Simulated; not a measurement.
# BeP+ (singlet): inputs that go wrong at distance P1–Be2 = 2.002 Å

3 inputs are run for BeP+ (singlet) as typed; the log has to tell whether the result can be used and what must change.

The runs use an electronic-structure code, Gaussian basis; the settings change from run to run.

40 further runs of the same task are left out: 22 for a known fault of the program, 12 that didn't finish, 6 set aside as unsound or not needed.

### Step 1. The system

The geometry derives from a PBE0/def2-TZVP stationary point (not a proven minimum). One bond is set to the value named and the two fragments are kept rigid.

2 atoms, charge 1, spin multiplicity 1.

Atoms are counted from 1 here; the program's logs count them from 0.

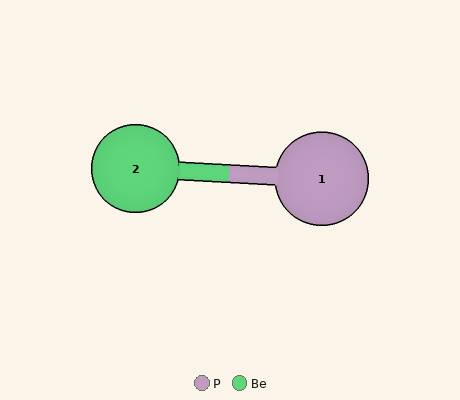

The geometry (phosphorus pink, beryllium green); atoms are numbered from 1 in the order of the file.

### Step 2. Input 1

in.yaml reads:

```yaml
crystal:
  periodic: [false, false, false]
  atoms:
    - {symbol: P, position_ang: [0.000000, 0.000000, 0.000000]}
    - {symbol: Be, position_ang: [0.000000, 0.000000, 2.002300]}
basis:
  gaussian: {orbitals: cc-pVDZ}
total_charge: 1
correlation: {method: sc_nevpt2, electrons: valence, active_space: {window: {electrons: 6, orbitals: 2}}}
scf: {lower_state_search: full}
```

Launch:

```sh
$ dft run in.yaml --threads 1 --pin off --events-out ev --progress --plain --max-ram 2393MiB
```

The program printed:

```text
Functional definition: HF
  name "HF"
  cite "Fock, Z. Phys. 61, 126 (1930) doi:10.1007/BF01340294"
  parent pbe
  exchange = exact_x
  correlation = 0
322 factors; integrals over basis functions are off by at most 8.8e-4 eV
mean field evaluation 1: about -9658.3668 eV, gradient 1.2e1 eV
mean field evaluation 2: about -9658.3854 eV, gradient 1.2e1 eV
mean field evaluation 4: about -9659.1072 eV, gradient 1.2e0 eV
mean field evaluation 8: about -9659.1421 eV, gradient 1.1e-1 eV
mean field evaluation 16: about -9659.1380 eV, gradient 9.8e-1 eV
mean field -9659.14232938 eV, -354.9669334028 hartree, gradient 8.1e-7 eV, S^2 0.000000; 2 other end points of the search recorded, 0 dependent functions left out; unrestricted orbitals would lower it
reference -9659.14232938 eV, -354.9669334028 hartree; 9, 9 occupied and 23, 23 virtual orbitals, 322 factors
Error: 6 electrons in 2 orbitals form no window around the highest filled level of the reference
```

Run time: 0.15 s. Hardware: 1 thread of Arm Neoverse V2, shared host.

What is wrong: The run stopped with an error. The active window can't be built from these electrons and orbitals. Cure: choose counts that fit the spin, the electrons and the basis.

### Step 3. Input 2

in.yaml reads:

```yaml
crystal:
  periodic: [false, false, false]
  atoms:
    - {symbol: P, position_ang: [0.000000, 0.000000, 0.000000]}
    - {symbol: Be, position_ang: [0.000000, 0.000000, 2.002300]}
basis:
  gaussian: {orbitals: 6-31G, point_charges: [{charge: -1.00, position_ang: [3.649, -0.652, -0.074]}]}
total_charge: 1
correlation: {method: sc_nevpt2, electrons: outside_noble_gas, active_space: {window: {electrons: 2, orbitals: 2}, states: [{multiplicity: 1, irrep: E1u, weights: [1]}]}}
scf: {lower_state_search: light}
```

Launched as before.

The program printed:

```text
Functional definition: HF
  name "HF"
  cite "Fock, Z. Phys. 61, 126 (1930) doi:10.1007/BF01340294"
  parent pbe
  exchange = exact_x
  correlation = 0
the irreps are read with x along [-0.000, -0.000, 1.000], y along [0.984, -0.176, 0.000] and z along [0.176, 0.984, 0.000] of the geometry given
438 factors; integrals over basis functions are off by at most 1.2e-7 eV
mean field evaluation 1: about -9660.9170 eV, gradient 1.2e1 eV
mean field evaluation 2: about -9660.9177 eV, gradient 1.2e1 eV
mean field evaluation 4: about -9661.7384 eV, gradient 1.2e0 eV
mean field evaluation 8: about -9661.7744 eV, gradient 1.5e-3 eV
mean field evaluation 16: about -9661.2535 eV, gradient 7.3e-2 eV
mean field evaluation 32: about -9649.2376 eV, gradient 2.6e1 eV
mean field evaluation 64: about -9659.3375 eV, gradient 7.2e0 eV
mean field evaluation 96: about -9661.2432 eV, gradient 8.3e-4 eV
mean field -9661.77444542 eV, -355.0636618831 hartree, gradient 5.0e-6 eV, S^2 0.000000; 9 other end points of the search recorded, 0 dependent functions left out; unrestricted orbitals would lower it
reference -9661.77444542 eV, -355.0636618831 hartree; 9, 9 occupied and 13, 13 virtual orbitals, 438 factors
Error: the irrep E1u is not accepted for these orbitals, which take A', A'', or 1 to 2
```

It took 0.27 s on 1 thread of Arm Neoverse V2, shared host.

What is wrong: The run stopped with an error. The symmetry label isn't in the molecule's group. To mend it, name an irrep that the log lists.

### Step 4. Input 3

in.yaml reads:

```yaml
crystal:
  periodic: [false, false, false]
  atoms:
    - {symbol: P, position_ang: [0.000000, 0.000000, 0.000000]}
    - {symbol: Be, position_ang: [0.000000, 0.000000, 2.002300]}
basis:
  gaussian: {orbitals: pcseg-2}
total_charge: 1
correlation: {method: fic_mrcisd_q, electrons: outside_noble_gas, active_space: {window: {electrons: 2, orbitals: 2}, states: [{multiplicity: 1, irrep: E1u, weights: [1]}]}}
```

Same command.

The program printed:

```text
Functional definition: HF
  name "HF"
  cite "Fock, Z. Phys. 61, 126 (1930) doi:10.1007/BF01340294"
  parent pbe
  exchange = exact_x
  correlation = 0
648 factors; integrals over basis functions are off by at most 2.6e-7 eV
mean field evaluation 1: about -9658.2834 eV, gradient 1.4e1 eV
mean field evaluation 2: about -9658.2961 eV, gradient 1.4e1 eV
mean field evaluation 4: about -9659.0823 eV, gradient 1.2e0 eV
mean field evaluation 8: about -9659.1128 eV, gradient 1.5e-3 eV
mean field evaluation 16: about -9659.1232 eV, gradient 2.3e-2 eV
mean field -9659.11277939 eV, -354.9658474609 hartree, gradient 1.1e-6 eV, S^2 0.000000; 2 other end points of the search recorded, 0 dependent functions left out; unrestricted orbitals would lower it
reference -9659.11277939 eV, -354.9658474609 hartree; 9, 9 occupied and 40, 40 virtual orbitals, 648 factors
Error: the irrep E1u is not accepted for these orbitals, which take A1, B1, B2, A2, or 1 to 4
```

Wall time 0.33 s (1 thread of Arm Neoverse V2, shared host).

Diagnosis: The run stopped with an error. The symmetry label isn't in the molecule's group. Fix: name an irrep that the log lists.

### Step 5. How the runs ended

```
input                  level                ended                                                               cause    time
    1    NEVPT2(6,2)/cc-pVDZ  stopped by an error  the active window can't be built from these electrons and orbitals  0.15 s
    2      NEVPT2(2,2)/6-31G  stopped by an error                    the symmetry label isn't in the molecule's group  0.27 s
    3  MRCISD+Q(2,2)/pcseg-2  stopped by an error                    the symmetry label isn't in the molecule's group  0.33 s
```

3 stopped by an error.
